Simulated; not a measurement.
# Formation energy of V_O(1) in HfO₂

An O vacancy (V_O(1)) in HfO₂ (P2₁/c), in a supercell of 96 atoms. The total energies were computed with r²SCAN. The number in brackets tells inequivalent sites apart, in the order of the run's input. Formation energies are given with chemical potentials of the pure elements. For O this is the O-rich limit, where the defect costs the most; under Hf-rich conditions every energy is 5.69 eV lower. The solid line is the lowest formation energy, dotted lines continue each charge state, and the slope is the charge.

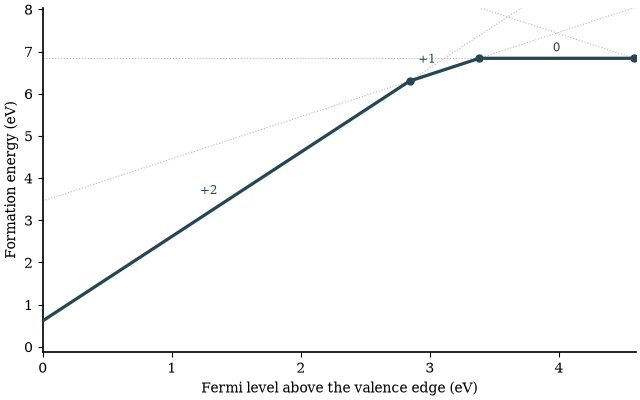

From the valence edge to the conduction edge the lowest charge state goes +2 → +1 → 0 → −1. The transition levels are ε(+2/+1) = 2.84 eV, ε(+1/0) = 3.38 eV and ε(0/−1) = 4.58 eV above the valence edge. ε(0/−1) lies so close to a band edge that a cell of 96 atoms can't tell it from a shallow level.

Charge states from +2 to −1 were run. The corrections for finite cell size reach 0.24 eV. The gap is 4.60 eV in r²SCAN, as a rule still less than the measured one.

Wall times in the study that this comes from, which may hold more runs than are used here, on shared hosts:

| run | level | formula | atoms | charge | k-mesh | cutoff | hardware | runs | wall time |
| --- | --- | --- | --- | --- | --- | --- | --- | --- | --- |
| SCF | r2SCAN | HfO2 | 12 | 0 | 6×6×6 | 500 eV | 10 threads of AMD EPYC 7R13 (Zen 3) | 1 | 9.3 s |
| SCF | r2SCAN | HfO2 | 96 | 0 | 1×1×1 | 500 eV | 1 × NVIDIA H100 80GB HBM3 with 10 threads of AMD EPYC 7R13 (Zen 3) | 1 | 2.9 s |
| relaxation of atoms | r2SCAN | HfO2 | 96 | 0 | 1×1×1 | 500 eV | 1 × NVIDIA H100 80GB HBM3 with 10 threads of AMD EPYC 7R13 (Zen 3) | 2 | 4.5 to 9.6 s each |
| relaxation of atoms | r2SCAN, spin-polarised | Hf32O63 | 95 | -1 to +1 | 1×1×1 | 500 eV | 1 × NVIDIA H100 80GB HBM3 with 10 threads of AMD EPYC 7R13 (Zen 3) | 2 | 20 to 22 s each |
| relaxation of atoms | r2SCAN | Hf32O63 | 95 | 0 to +2 | 1×1×1 | 500 eV | 1 × NVIDIA H100 80GB HBM3 with 10 threads of AMD EPYC 7R13 (Zen 3) | 2 | 11 to 14 s each |
| relaxation of atoms | r2SCAN | HfO2 | 24 | 0 | 1×2×2 | 500 eV | 10 threads of AMD EPYC 7R13 (Zen 3) | 1 | 7.2 s |
| SCF and bands | r2SCAN | HfO2 | 12 | 0 | 6×6×6 | 500 eV | 10 threads of AMD EPYC 7R13 (Zen 3) | 2 | 27 to 28 s each |
| SCF and fields at the nuclei, from a saved state | r2SCAN, spin-polarised | Hf32O63 | 95 | -1 to +1 | 2×2×2 | 500 eV | 1 × NVIDIA H100 80GB HBM3 with 10 threads of AMD EPYC 7R13 (Zen 3) | 2 | 27 s each |
| SCF, from a saved state | r2SCAN | Hf32O63 | 95 | 0 to +2 | 2×2×2 | 500 eV | 1 × NVIDIA H100 80GB HBM3 with 10 threads of AMD EPYC 7R13 (Zen 3) | 5 | 5.7 to 12 s each |
| SCF | r2SCAN | HfO2 | 24 | 0 | 2×4×4 | 500 eV | 10 threads of AMD EPYC 7R13 (Zen 3) | 1 | 7.5 s |
| place-levels (post-processing) | r2SCAN | Hf32O63 | 95 | 0 | – | – | 10 threads of AMD EPYC 7R13 (Zen 3) | 1 | 0.49 s |

Each time is that of one step. Some steps read the files of earlier runs, which need not all be listed here.
